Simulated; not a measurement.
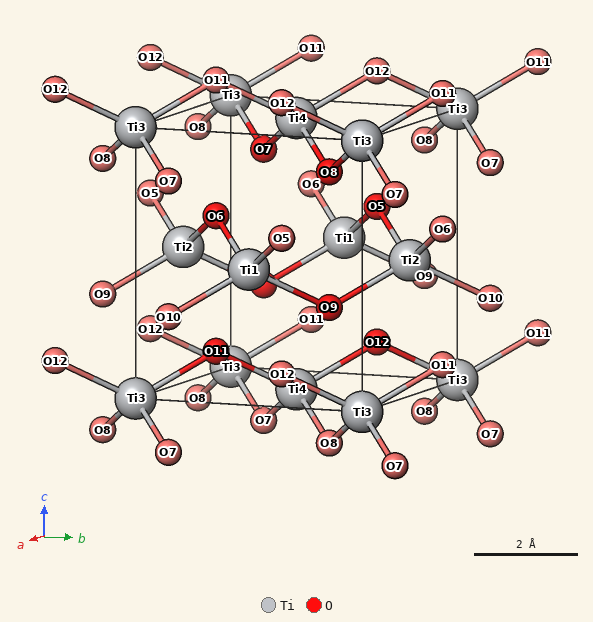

The structure (ball-and-stick view of the cell of the calculation, seen slightly off an axis; neighbours outside the cell are drawn fainter; atoms are numbered from 1 in the order of the input). An atom can appear more than once, as a periodic image. Near neighbours in the periodic cell (some may lie outside the picture): Ti has 4 O at 1.89 Å; O has 2 Ti at 1.89 Å.

Run report: TiO2, single-point calculation

The run: single-point calculation of TiO2 (P4₂/nmc, 12 atoms in the cell). Method and program: DFT PBE, scalar-relativistic, plane waves, PAW, no spin polarisation.

The structure derives from a Materials Project entry. It belongs to a series of runs on one base structure; here: band edges sought over the zone. Figures and captions count atoms from 1; the log counts them from 0 in places.

Input:
```yaml
crystal:
  lattice:
    - [3.3885226662, -3.3885226662, 0.0]
    - [3.3885226662, 3.3885226662, 0.0]
    - [0.0, 0.0, 5.3414561727]
  atoms:
    - { symbol: Ti, position: [0.0, 0.5, 0.5] }
    - { symbol: Ti, position: [0.5, 0.0, 0.5] }
    - { symbol: Ti, position: [0.0, 0.0, 0.0] }
    - { symbol: Ti, position: [0.5, 0.5, 0.0] }
    - { symbol: O, position: [0.25, 0.75, 0.6568357983] }
    - { symbol: O, position: [0.75, 0.25, 0.6568357983] }
    - { symbol: O, position: [0.25, 0.25, 0.8431642017] }
    - { symbol: O, position: [0.75, 0.75, 0.8431642017] }
    - { symbol: O, position: [0.75, 0.75, 0.3431642017] }
    - { symbol: O, position: [0.25, 0.25, 0.3431642017] }
    - { symbol: O, position: [0.75, 0.25, 0.1568357983] }
    - { symbol: O, position: [0.25, 0.75, 0.1568357983] }
basis:
  ecutwfc: 420
kpoints:
  mp_grid: { grid: [6, 6, 4] }
  band_path: { path: [VBM, CBM], npoints: 2 }
hamiltonian:
  xc: pbe
scf:
  occupations: { method: gaussian, width: 0.02 }
output:
  forces: true
  stress: true
  eigenvalues: true
checkpoint:
  read: start.run
  write: ck
  compress: false
  write_wavefunctions: false
  write_every: 100000
```

Launch command:
```bash
dft run input.yaml --threads 2 --pin off --max-ram 5120MiB --backend cpu --events-out ev --progress --plain --runs-dir out
```

The program's output:
```
Engine: dft, x86_64-unknown-linux-gnu
Pseudopotentials: kind: paw
Pseudopotential: Ti, paw, valence charge 12, recommended cutoff 420 eV (normal), Ti.paw
Pseudopotential: O, paw, valence charge 6, recommended cutoff 420 eV (normal), O.paw
Functional definition: PBE
  parameter kappa = 0.804
  parameter beta = 0.06672455060314922
  exchange = pbe_x(kappa = kappa, mu = beta*pi^2/3)
  correlation = pbe_c(beta = beta)
Crystal: 12 atoms, lattice volume = 122.662 Å³
Basis set: ecut = 420 eV, 2333 PW (Γ), exchange–correlation on 72×72×72 points (8 copies of the dense FFT grid, shifted against one another)
Bands: 60, of which v1, the nominal top of the filled ones, is band 48 counted from 1 (47 counted from 0)
Symmetry: 32 space group operations
Space group: P42/nmc (ITA 137), of the structure as read, at distance tolerance 5.0e-5 Å
k-points: 30 of 144
Non-local potential: Ti, projectors of the file, l = 0: 3, l = 1: 2, l = 2: 3, l = 3: 1
Non-local potential: O, projectors of the file, l = 0: 2, l = 1: 2, l = 2: 1
PAW form: soft (Blöchl's): semilocal exchange-correlation on the pseudo side does not see the compensation charge
PAW one-centre angular grid: Ti, 590 points (default); XC on 64 Gauss nodes
PAW one-centre angular grid: O, 110 points (default); XC on 64 Gauss nodes
Initial density: read from a saved state, or passed on in memory by an earlier SCF of this step, an earlier step, the calling program or the single point that the run made first
Initial wavefunctions: pseudopotential atomic-orbital guess
Functional: x = pbe(κ = 0.804, μ = 0.2195149727645171), c = pbe(β = 0.06672455060314922)
iter 1 solved again at ethr=1.14e-8 eV; its pass at ethr=3.10e-3 eV (dr2=1.09e-5 eV) is discarded
SCF iter   1: F=—  HF=-14553.345363 eV  |F-HF|=—  |Δ(HF+E_count)|=         —  Δρ=5.02e-7  dr2=1.86e-10  ethr=1.14e-8  ⟨swp⟩=3.6  Hψ=12202  notcnv=0
eigensolver tolerance schedule: the retry pair's looser diagonalisation over-reported the residual by 58624.56 of it (diagonalisation noise at 0.27 of the residual, at the tolerance the schedule requests for it); recorded, not acted on — ethr = c·dr2/N_el stays at c = 1.0e-1
preconditioner: auto → Resta (q_TF=auto, 2.619 Å⁻¹)  ε∞=8.8  [insulator: Δε(μ)=2.567 eV  Ē_g=9.603 eV  σ=0.020 eV  W_gap=1.00  n_scr=28 (ndim 8)  ℏωp=26.8 eV  f_vac=0.011  D(μ)=0.00/eV (n_scr^D=0)  ε∞_Penn≈8.8]
SCF iter   2: F=-14553.345363 eV  HF=-14553.345363 eV  |F-HF|=1.29e-10  |Δ(HF+E_count)|=  7.17e-10  Δρ=3.57e-7  dr2=1.16e-10  ethr=1.00e-12  ⟨swp⟩=5.7  Hψ=5348  notcnv=0
SCF 1 converged in 2 iterations: F = -14553.345363 eV  dr2 = 1.16e-10
  greatest PAW one-centre occupation: 0.999 electrons in one spin orbital (limit 2), on the Ti atom at site 3 (counted from 0), in its partial waves of l = 0
NSCF: frozen V_eff on 40 k-points
NSCF: frozen V_eff on 40 k-points
NSCF: frozen V_eff on 40 k-points
NSCF: frozen V_eff on 40 k-points
NSCF: frozen V_eff on 24 k-points
NSCF: frozen V_eff on 12 k-points
NSCF: frozen V_eff on 21 k-points
NSCF: frozen V_eff on 21 k-points
NSCF: frozen V_eff on 21 k-points
NSCF: frozen V_eff on 3 k-points
NSCF: frozen V_eff on 11 k-points
NSCF: frozen V_eff on 3 k-points
NSCF: frozen V_eff on 3 k-points
SCF converged after 2 iterations
Free energy (F): -14553.345363 eV
Harris-Foulkes:  -14553.345363 eV  (|F-HF|=1.29e-10)
Internal energy: -14553.345363 eV  (E = F + TS)
E sigma→0 (E₀):  -14553.345363 eV
Fermi energy:    10.529222 eV
--- Per-component energies (eV) ---
  E_band       = -729.573628
  E_kinetic    = 2491.448858
  E_local      = -5780.784372  (includes V_loc(G=0)·N_el)
  E_nonlocal   = 396.487758
  E_hartree    = 2181.748704
  E_xc         = -984.636993
  E_vxc        = -1246.931809  (∫ρ·V_xc dr)
  E_paw        = -5444.810631  (= ΣΔE_a)
  E_vpaw       = -953.312115  (= ΣTr[D̂ρ^β])
  E_aug_tail   = 0.020176  (compensation charges beyond the density's cutoff)
  E_ewald      = -7412.818862
  E_smearing   = -0.000000  (= −TS)
  E_closure    = -0.000000  (closes the sum)
  Σ components = -14553.345363   (vs F -14553.345363, Δ=0.00e0)
--- Forces (eV/Å), atoms counted from 1 ---
  atom   1  Ti     0.00000000    -0.00000000    -0.00000000
  atom   2  Ti     0.00000000    -0.00000000     0.00000000
  atom   3  Ti     0.00000000     0.00000000     0.00000000
  atom   4  Ti     0.00000000     0.00000000     0.00000000
  atom   5  O     -0.00000000     0.00000000    -0.00023392
  atom   6  O     -0.00000000     0.00000000    -0.00023392
  atom   7  O     -0.00000000     0.00000000     0.00023392
  atom   8  O     -0.00000000     0.00000000     0.00023392
  atom   9  O      0.00000000     0.00000000     0.00023392
  atom  10  O      0.00000000     0.00000000     0.00023392
  atom  11  O     -0.00000000    -0.00000000    -0.00023392
  atom  12  O     -0.00000000    -0.00000000    -0.00023392
  max |Σ_I F_I| component: 2.60e-18 eV/Å
--- Stress (GPa, compression-positive) ---
        0.002780       0.000000       0.000000
        0.000000       0.002780       0.000000
        0.000000       0.000000       0.011079
  P = ⅓ Tr σ = 0.0055 GPa (0.055 kbar)
--- Band table (eV; the first three rows and the last of 30) ---
  k-point 0: bands = ["-47.1685", "-47.1552", "-47.1440", "-47.1440", "-23.5563", "-23.5466", "-23.5466", "-23.4616", "-23.4616", "-23.4394", "-23.4394", "-23.4159", "-23.3475", "-23.3475", "-23.3140", "-23.3140", "-8.6665", "-7.3782", "-7.0180", "-6.9903", "-6.9903", "-6.8388", "-6.8388", "-6.6494", "4.0782", "4.0782", "4.5719", "5.0801", "5.0801", "5.1449", "5.7609", "5.7609", "6.2310", "6.2310", "6.7698", "6.7698", "7.0841", "7.0841", "7.1169", "7.5953", "7.5953", "8.2641", "8.2641", "8.6989", "8.6989", "8.7478", "9.2286", "9.2286", "11.8127", "12.0038", "12.0038", "12.1760", "12.5356", "12.5356", "12.6601", "13.0674", "13.0674", "13.9801", "14.1226", "14.1226"]
  k-point 1: bands = ["-47.1665", "-47.1571", "-47.1440", "-47.1440", "-23.5362", "-23.5342", "-23.5342", "-23.4741", "-23.4741", "-23.4395", "-23.4395", "-23.4369", "-23.3426", "-23.3426", "-23.3189", "-23.3189", "-8.5103", "-7.6202", "-6.9697", "-6.9697", "-6.9502", "-6.8626", "-6.8626", "-6.6712", "4.2621", "4.2621", "4.8556", "5.1402", "5.1402", "5.6284", "5.6284", "5.6437", "6.3628", "6.3628", "6.5301", "6.5301", "6.6555", "7.1027", "7.1027", "7.4687", "7.4687", "8.1377", "8.2468", "8.2468", "8.6600", "8.6600", "9.2371", "9.2371", "11.8640", "12.1208", "12.1633", "12.1633", "12.6683", "12.6683", "12.8089", "13.0215", "13.0215", "13.6031", "13.8938", "13.8938"]
  k-point 2: bands = ["-47.1618", "-47.1618", "-47.1440", "-47.1440", "-23.5043", "-23.5043", "-23.5043", "-23.5043", "-23.4871", "-23.4871", "-23.4396", "-23.4396", "-23.3323", "-23.3323", "-23.3292", "-23.3292", "-8.1014", "-8.1014", "-6.9177", "-6.9177", "-6.9177", "-6.9177", "-6.7943", "-6.7943", "4.5368", "4.5368", "5.2187", "5.2187", "5.3801", "5.3801", "5.6774", "5.6774", "6.1096", "6.1096", "6.8165", "6.8165", "6.8342", "6.8342", "7.3191", "7.3191", "7.3191", "7.3191", "7.6831", "7.6831", "8.8737", "8.8737", "9.2456", "9.2456", "11.9904", "11.9904", "12.3569", "12.3569", "12.8823", "12.8823", "12.8823", "12.8823", "13.1696", "13.1696", "13.6648", "13.6648"]
  k-point 29: bands = ["-47.1528", "-47.1528", "-47.1528", "-47.1528", "-23.5472", "-23.5472", "-23.5472", "-23.5472", "-23.4305", "-23.4305", "-23.4305", "-23.4305", "-23.3223", "-23.3223", "-23.3223", "-23.3223", "-7.4662", "-7.4662", "-7.4662", "-7.4662", "-6.9517", "-6.9517", "-6.9517", "-6.9517", "5.1462", "5.1462", "5.1462", "5.1462", "5.8980", "5.8980", "5.8980", "5.8980", "6.0202", "6.0202", "6.0202", "6.0202", "7.4499", "7.4499", "7.4499", "7.4499", "7.4745", "7.4745", "7.4745", "7.4745", "8.6729", "8.6729", "8.6729", "8.6729", "12.0570", "12.0570", "12.0570", "12.0570", "12.7982", "12.7982", "12.7982", "12.7982", "13.0725", "13.0725", "13.0725", "13.0725"]
```

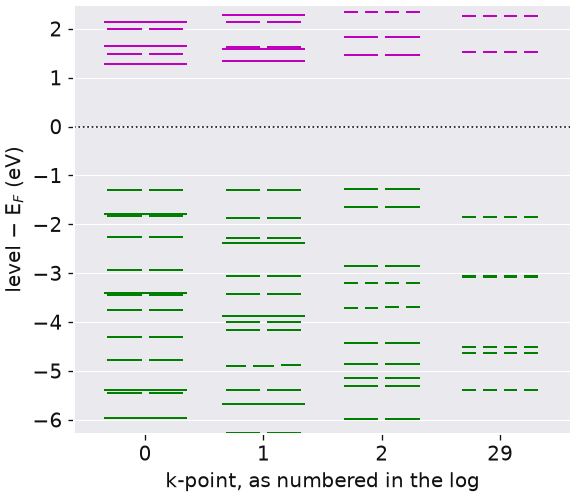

Kohn–Sham levels near the Fermi level (dotted) at the few k-points that the log prints; levels within 0.02 eV of each other stand side by side. Among these points the highest filled and lowest empty levels are 2.57 eV apart, which is the gap on the mesh.

Summary:

| quantity | value |
| --- | --- |
| outcome | converged |
| space group (tolerance 0.01 Å) | P4₂/nmc (137) |
| electrons treated | 96 |
| free energy | −14553.3454 eV |
| Fermi energy | 10.529 eV |
| gap on the k-point mesh | 2.57 eV |
| gap on the band path | 2.57 eV |
| pressure | 0.01 GPa |
| largest force (length of the vector) | under 0.001 eV/Å |
| hardware | 2 threads of Intel Xeon @ 2.50GHz (Skylake/Cascade Lake), 192 GiB of memory available, shared host |
| wall time | 40 s (CPU time 78 s) |
| peak memory | 0.56 GiB |
